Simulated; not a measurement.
# F_N in GaN (F-43m), charge −1, part 2 of 2

How does the lattice of GaN (F-43m) respond to F_N at charge −1, and which states lie at the filling edge? The model is a cell of 54 host atoms with 1 N taken out and 1 F put in.

Plane-wave PAW DFT, r2SCAN; relaxation and single points of a defect supercell at fixed charge in a uniform background.

So far: Starting point; Relaxing the atoms, r2SCAN.

## (2) Relaxing the atoms, r2SCAN (continued)

Level of this step: plane-wave PAW DFT, r2SCAN; relaxation of all atoms of a defect supercell at fixed charge in a uniform background; PAW set soft_1.

Step by step:

| step | energy less that of the first step (eV) | largest force component (eV/Å) |
| --- | --- | --- |
| 1 | 0.0000 | 2.1400 |
| 2 | -1.3017 | 1.0483 |
| 3 | -1.8576 | 0.7965 |
| 4 | -2.2138 | 0.9369 |
| 5 | -2.4734 | 0.6590 |
| 6 | -2.6875 | 0.4225 |
| 7 | -2.7809 | 0.5990 |
| 8 | -2.8649 | 0.3254 |
| 9 | -2.9036 | 0.3476 |
| 10 | -2.9557 | 0.3682 |
| 11 | -2.9937 | 0.4194 |
| 12 | -3.0266 | 0.1232 |
| 13 | -3.0293 | 0.0267 |
| 14 | -3.0291 | 0.0401 |
| 15 | -3.0299 | 0.0063 |

Relaxation step 14 was tried and not accepted.

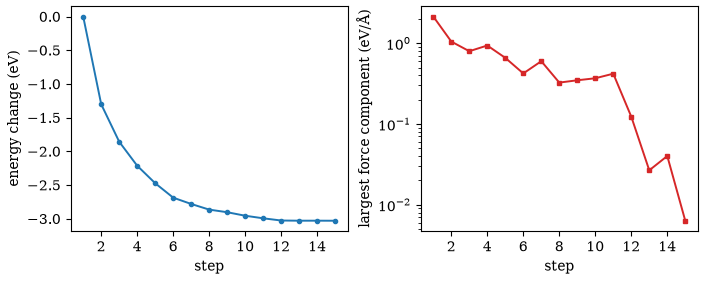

Energy and largest force along the relaxation.

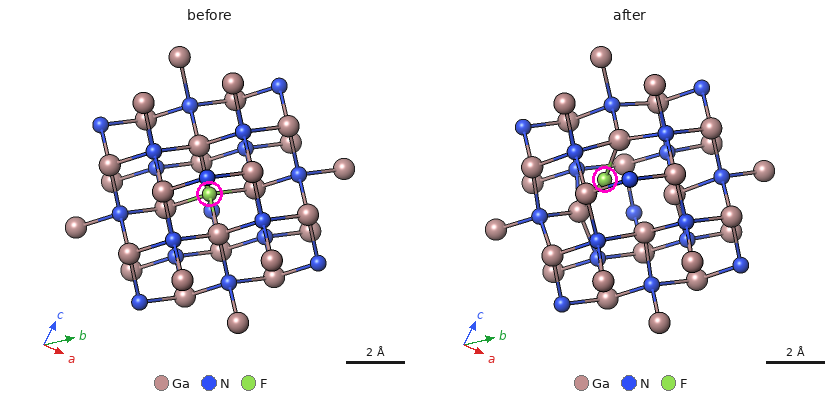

Before and after: the atoms that start within 5 Å of the centre. F28, which moves most, is ringed if it is among them.

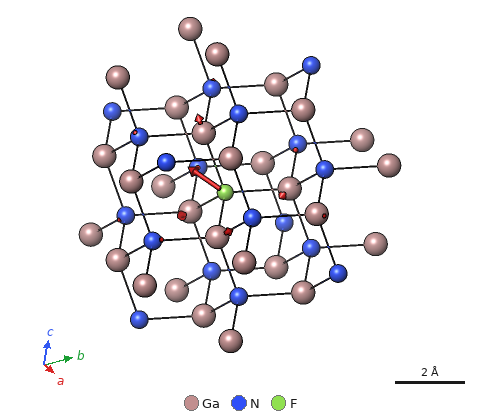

Displacements in the relaxation from the typed sites near the centre, exaggerated, the mean shift taken out; the longest in the cell stands for 1.08 Å.

The atoms that moved most (Å, from the sites as typed, ahead of the random displacement, the mean shift of all atoms taken out):

| atom | dx | dy | dz | length |
| --- | --- | --- | --- | --- |
| F28 | -0.020 | -0.018 | -1.079 | 1.079 |
| Ga27 | -0.195 | -0.195 | -0.206 | 0.344 |
| Ga29 | 0.172 | 0.172 | -0.162 | 0.292 |
| Ga45 | 0.190 | -0.173 | 0.048 | 0.262 |
| Ga33 | -0.173 | 0.190 | 0.048 | 0.262 |
| N40 | 0.075 | -0.076 | 0.058 | 0.122 |
| N16 | -0.076 | 0.075 | 0.058 | 0.122 |
| N22 | -0.077 | -0.012 | -0.038 | 0.087 |

The largest force component ends at 0.0063 eV/Å, within the tolerance of 0.02 eV/Å. The energy fell by 3.03 eV, counted from the randomly displaced start.

Neighbours of F28 at the end:

| atom | distance (Å) |
| --- | --- |
| Ga27 | 1.857 |
| Ga29 | 1.872 |
| N22 | 2.604 |
| N10 | 2.605 |
| Ga45 | 2.617 |
| Ga33 | 2.617 |
| N24 | 2.622 |
| N12 | 2.623 |

## (3) Single point

This run also reports how far each state near the gap is spread, and the spin density at the nuclei.

Contents of qm1_M1.point/input.yaml:

```yaml
crystal:
  checkpoint: "../qm1_M1.relax.run"
  host: checkpoint
total_charge: -1
basis:
  ecutwfc: 500
  xc_grid: 2
hamiltonian:
  xc: r2scan
  pseudopotentials: { kind: paw, paw: { folder: soft_1 } }
kpoints:
  mp_grid: { grid: [2, 2, 2], shift: [0.5, 0.5, 0.5] }
magnetization:
  spin_polarized: true
  initial_magnetization: 1
  spin_locking: { lock_magnetization: hard }
scf:
  occupations: { method: fixed }
  max_iter: 60
output:
  forces: true
  eigenvalues: true
  charged_corrections:
    epsilon: 6.0
    static_epsilon: 10.56
    defect_position: [0.416667, 0.416667, 0.416667]
  eigenstates: { localisation: true }
  populations: true
  efg: {}
checkpoint:
  read: "../qm1_M1.relax.run"
  write: "../qm1_M1.point.run"
  compress: false
  write_wavefunctions: false
  write_every: 100000
```

Command:

```sh
$ dft run input.yaml --threads 4 --pin off --max-ram 15073MiB --backend cpu --events-out ev --progress --plain --runs-dir out
```

Numbers of over 12 decimals in the logs are rounded to 6 here.

Log:

```text
[...]
crystal.checkpoint: the structure is that of <dir>, a `relax` run, at its step 15: its result, under r2scan at a charge of -1 e; 54 atoms read, 0 with a starting moment; crystal.structure_sha256 for this input is
[...]
Crystal: 54 atoms, lattice volume = 614.353 Å³
Basis set: ecut = 500 eV, 15593 PW (Γ), exchange–correlation on 144×144×144 points (8 copies of the dense FFT grid, shifted against one another)
Bands: 299, of which v1, the nominal top of the filled ones, is band 245 counted from 1 (244 counted from 0)
Symmetry: 1 space group operations
[...]
k-points: 4 of 8 (time reversal used)
[...]
Stability of the state it starts from, as read at its close in the collinear treatment: not read, because the mixer in use, unlike msr1, does not test its closes by its own steps (another_mixer); its run was given moments
Starting moments: Σ|m| = 1 μB on 54 of 54 sites; this step starts from the density that it was given
[...]
SCF iter   1: F=—  HF=-113170.654867 eV  |F-HF|=—  |Δ(HF+E_count)|=         —  Δρ=7.77e-7 (↑7.77e-7 ↓7.59e-7)  dr2=8.22e-9  dr2_τ=1.01e-10  dr2_m=6.85e-12  M=1.000 μB ∫|m|=1.085 μB  β_m=1.20  ethr=5.33e-12  ⟨swp⟩=3.0  Hψ=5892  notcnv=0
[...]
SCF iter   2: F=-113170.654867 eV  HF=-113170.654867 eV  |F-HF|=6.87e-9  |Δ(HF+E_count)|=   6.78e-9  Δρ=6.05e-7 (↑6.05e-7 ↓6.04e-7)  dr2=5.42e-9  dr2_τ=5.62e-11  dr2_m=4.34e-13  M=1.000 μB ∫|m|=1.085 μB  ethr=1.68e-12  ⟨swp⟩=2.2  Hψ=4382  notcnv=0
SCF 1 converged in 2 iterations: F = -113170.654867 eV  dr2 = 5.42e-9
[...]
this state was not tested for a lower state beside it, because the mixer in use, unlike msr1, does not test its closes by its own steps (another_mixer; see scf.mixing.algorithm and scf.lower_state_search)
SCF converged after 2 iterations
Magnetization: 1.0000 μB (245.0000 up, 244.0000 down)
Absolute magnetization: 1.0434 μB (∫|ρ↑−ρ↓|, with the PAW one-centre terms)
[...]
Per-site moments (μB) at R_I (Å): [(0.00169379, 0.802722), (0.014922, 0.802609), (0.010116, 0.806127), [... 51 left out ...]
Free energy (F): -113170.654867 eV
[...]
Internal energy: -113170.654867 eV  (E = F + TS)
E sigma→0 (E₀):  -113170.654867 eV
Fermi energy:    12.789259 (↑ 13.132284, ↓ 10.626099) eV
[...]
--- Forces (eV/Å), atoms counted from 1 ---
  atom   1  Ga    -0.00071566    -0.00028383    -0.00012772
  atom   2  N     -0.00012198    -0.00029419     0.00106617
  [... 13 atoms left out ...]
  atom  16  N      0.00124385     0.00085526    -0.00165038
  [... 9 atoms left out ...]
  atom  26  N     -0.00034331     0.00081629     0.00068488
  atom  27  Ga    -0.00438170    -0.00533460     0.00146342
  atom  28  F      0.00496876     0.00363532    -0.00043053
  atom  29  Ga     0.00043729     0.00309176     0.00623593
  [... 2 atoms left out ...]
  atom  32  N      0.00002391     0.00162960     0.00023335
  atom  33  Ga    -0.00006068    -0.00187830    -0.00147677
  [... 6 atoms left out ...]
  atom  40  N      0.00182805    -0.00021631    -0.00106637
  [... 3 atoms left out ...]
  atom  44  N      0.00148594    -0.00023570    -0.00068879
  atom  45  Ga    -0.00033362     0.00258455    -0.00417788
  [... 9 atoms left out ...]
  max |Σ_I F_I| component: 2.34e-3 eV/Å
--- PAW observables at the nuclei: V_zz in 10²¹ V/m², potentials from the cell's mean, atoms counted from 1 ---
  [... 30 lines on atoms farther from the defect left out ...]
  atom  16  N  V_zz =    +1.505986   η = 0.5110   by run symmetry: allowed
            electrostatic potential = -518.053434 V   contact ρ = 1413.854432 e/Å³   contact ρ_s (e/Å³): all electrons +1.317137, valence +1.274391
  [... 18 lines on atoms farther from the defect left out ...]
  atom  26  N  V_zz =    +1.056311   η = 0.8307   by run symmetry: allowed
[...]
atom  27  Ga V_zz =   +17.102915   η = 0.0556   by run symmetry: allowed
[...]
atom  28  F  V_zz =   +13.923871   η = 0.0879   by run symmetry: allowed
[...]
atom  29  Ga V_zz =   +16.621777   η = 0.0297   by run symmetry: allowed
[...]
atom  32  N  V_zz =    -0.855669   η = 0.5019   by run symmetry: allowed
[...]
atom  33  Ga V_zz =    +5.017270   η = 0.6808   by run symmetry: allowed
[...]
atom  40  N  V_zz =    +1.503830   η = 0.5106   by run symmetry: allowed
[...]
atom  44  N  V_zz =    -0.856145   η = 0.5016   by run symmetry: allowed
[...]
atom  45  Ga V_zz =    +5.026195   η = 0.6764   by run symmetry: allowed
[...]
--- Charged-cell corrections in eV (Makov–Payne, q = -1.000 e, ε = 6.000 of the electrons, 10.560 with the ions) ---
[...]
E_corr1          = +0.407697  (monopole, q²α_M/2εL)
  F Makov-Payne    = n/a  (the rows are of the electrons' constant alone; dft place-levels tells what screens the charge)
[...]
--- Band table (eV; the first three rows and the last of 8) ---
[...]
[... further k-points left out ...]
--- Löwdin populations: 54 sites ---
  site symbol       q [e]    m [muB]
     0     Ga     12.1854     0.0106
     1      N      5.8159     0.0171
  [... 13 atoms left out ...]
    15      N      5.7946     0.0330
  [... 9 atoms left out ...]
    25      N      5.8120     0.0185
    26     Ga     12.1016     0.0185
    27      F      7.4428     0.0112
    28     Ga     12.1170     0.0374
  [... 2 atoms left out ...]
    31      N      5.8146     0.0191
    32     Ga     12.5124     0.0921
  [... 6 atoms left out ...]
    39      N      5.7946     0.0330
  [... 3 atoms left out ...]
    43      N      5.8146     0.0191
    44     Ga     12.5121     0.0920
  [... 9 atoms left out ...]
  spilling = 0.001737 (of n_electrons = 489.000000)
```

Elapsed: 2 min, on 4 threads of Intel Xeon Platinum 8375C at 2.90GHz (Ice Lake), shared host; peak memory 4.8 GiB.

From eigenstates.tsv, first k-point; energies on the run's zero. The participation number counts the atoms that a state is spread over, of 54; bands count from 0.

| spin | band | energy (eV) | occupation | participation | largest share on | share |
| --- | --- | --- | --- | --- | --- | --- |
| down | 238 | 8.713 | 1.00 | 29.6 | N16 | 0.06 |
| down | 239 | 8.855 | 1.00 | 32.8 | N54 | 0.06 |
| down | 240 | 8.892 | 1.00 | 32.8 | N54 | 0.06 |
| down | 241 | 9.278 | 1.00 | 33.3 | N50 | 0.04 |
| down | 242 | 9.297 | 1.00 | 31.9 | N16 | 0.05 |
| down | 243 | 10.327 | 1.00 | 10.1 | Ga33 | 0.19 |
| down | 244 | 12.446 | 0.00 | 52.0 | Ga27 | 0.03 |
| down | 245 | 13.649 | 0.00 | 39.6 | Ga27 | 0.07 |
| down | 246 | 13.874 | 0.00 | 42.1 | Ga27 | 0.05 |
| down | 247 | 13.957 | 0.00 | 18.8 | Ga45 | 0.13 |
| down | 248 | 14.119 | 0.00 | 48.0 | Ga27 | 0.05 |
| up | 239 | 8.829 | 1.00 | 32.8 | N54 | 0.06 |
| up | 240 | 8.861 | 1.00 | 32.7 | N54 | 0.06 |
| up | 241 | 9.252 | 1.00 | 33.2 | N50 | 0.04 |
| up | 242 | 9.264 | 1.00 | 31.9 | N16 | 0.05 |
| up | 243 | 10.209 | 1.00 | 10.5 | Ga33 | 0.18 |
| up | 244 | 12.386 | 1.00 | 52.0 | Ga27 | 0.03 |
| up | 245 | 13.574 | 0.00 | 39.1 | Ga27 | 0.07 |
| up | 246 | 13.773 | 0.00 | 36.3 | Ga33 | 0.08 |
| up | 247 | 13.775 | 0.00 | 16.7 | Ga45 | 0.15 |
| up | 248 | 14.045 | 0.00 | 45.8 | Ga27 | 0.06 |
| up | 249 | 14.175 | 0.00 | 48.9 | Ga33 | 0.03 |

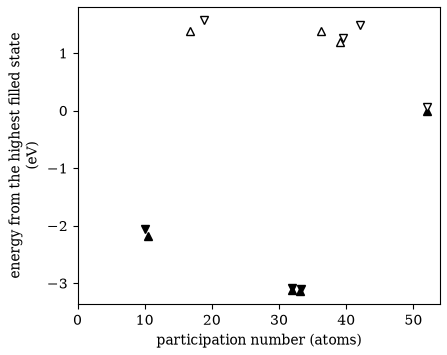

States next to the filling edge at the first k-point: energy against spread. Filled marks are occupied, open marks empty; triangles up and down are the spins.

Valence electrons by atom (Löwdin), nearest atoms first, with the excess over far atoms of the same element, which can also hold differences between inequivalent host sites (the log counts sites from 0):

| atom | distance from the centre (Å) | electrons | excess |
| --- | --- | --- | --- |
| F28 | 1.07 | 7.443 | - |
| Ga45 | 1.78 | 12.512 | 0.324 |
| Ga33 | 1.78 | 12.512 | 0.324 |
| Ga29 | 2.24 | 12.117 | -0.071 |
| Ga27 | 2.28 | 12.102 | -0.087 |
| N40 | 3.07 | 5.795 | -0.022 |
| N16 | 3.08 | 5.795 | -0.022 |
| N26 | 3.18 | 5.812 | -0.005 |

The atoms' spheres hold 0.48 of the 1 μB, none over 0.03 μB.

Contact couplings A = (2/3) μ0 ge μB gN μN ρs / (2S h), for each element's most abundant magnetic isotope:

| atom | isotope | distance from the centre (Å) | contact spin density (e/Å³) | A (MHz) |
| --- | --- | --- | --- | --- |
| Ga45 | 69Ga | 1.78 | 4.36 | 694.6 |
| Ga33 | 69Ga | 1.78 | 4.35 | 693.8 |
| Ga3 | 69Ga | 4.90 | 2.59 | 412.3 |
| Ga29 | 69Ga | 2.24 | 1.43 | 228.0 |
| F28 | 19F | 1.07 | 0.251 | 156.4 |
| Ga11 | 69Ga | 3.69 | 0.747 | 119.1 |
| Ga23 | 69Ga | 3.69 | 0.747 | 119.1 |
| Ga7 | 69Ga | 4.86 | 0.743 | 118.4 |
| Ga19 | 69Ga | 4.86 | 0.741 | 118.2 |
| Ga27 | 69Ga | 2.28 | 0.726 | 115.8 |

From the caveats of place-levels on the r2SCAN run of this state at a 2×2×2 shifted mesh, each cut to its opening words:

- charge −1 (1 μB): it parts from the run at its places by a charge that spreads by about 2.5 Å along one vector (1.3 Å or more is wide), by its potential at epsilon 6, taken for [...]
- charge −1 (1 μB): a band-filling correction moves a carrier to the host's band edge, which changes its energy by -1.352 eV
- charge −1 (1 μB): flagged: stability check not made

## (4) Outcome

| Quantity | Value |
| --- | --- |
| charge | −1 |
| total moment | 1.00 μB, locked in the input |
| energy gained in the first finished relaxation of this state as set up | 3.03 eV, from the randomly displaced start |
| largest displacement from the ideal sites | 1.08 Å |
| neighbours of F28 | Ga 1.86, Ga 1.87, N 2.60, N 2.60, Ga 2.62, Ga 2.62, N 2.62, N 2.62 Å |
| move of F28 off its site | 1.08 Å |
| states at the filling edge | highest filled above lowest empty |

In words: At charge −1 the cell relaxes by 3.03 eV from its start (a figure that depends in part on that start) in its first finished relaxation; after the last one (r2SCAN) atoms stand up to 1.08 Å from the ideal sites. place-levels (r2SCAN) holds charge −1 at 1 μB, and puts (0/−1) at 2.23 eV (with band filling) above the valence top, with a gap of 2.17 eV. The energy fell by 3.030 eV from the randomly displaced start; against the sites as typed, F28 ends farthest off, by 1.08 Å, once the mean shift is taken out. F28 ends 1.07 Å from where it was put, so the defect's name tells the start alone. Against a neutral run at the same places, place-levels reads the difference in charge as wide (2.50 Å where it is widest against the cell, wide from 1.35 Å); the carrier so read can be that of either run. Under r2SCAN at a 2×2×2 shifted mesh, the highest filled level lies above the lowest empty one, over k-points or spin channels, which fixed occupations don't describe. Under r2SCAN at a 2×2×2 shifted mesh, the place-levels run that reads this state adds a band-filling term of -1.35 eV, which it does where it finds carriers beyond a band edge of the host. Under r2SCAN the spin or a carrier reads as spread out; as far as it is, those hyperfine couplings shrink as the cell grows and aren't those of a centre alone. Keep in mind: r2SCAN makes the gap too small and tends to spread out bound carriers.

[Logs are printed without paths, hosts, clocks, repeated set-up lines and the standing remarks that a program may print on its own settings, such as how far it seeks lower states.]

[Hosts, paths, dates, database ids (printed as entryN), source tags and the programs' standing remarks are cut or masked in the printed files.]

[A defect's name tells the site on which it was built; relaxed atoms can leave that site.]

[For some hosts the program warned that the k-mesh of the response run may be too coarse for force constants and the static dielectric constant; such warnings are not shown here.]
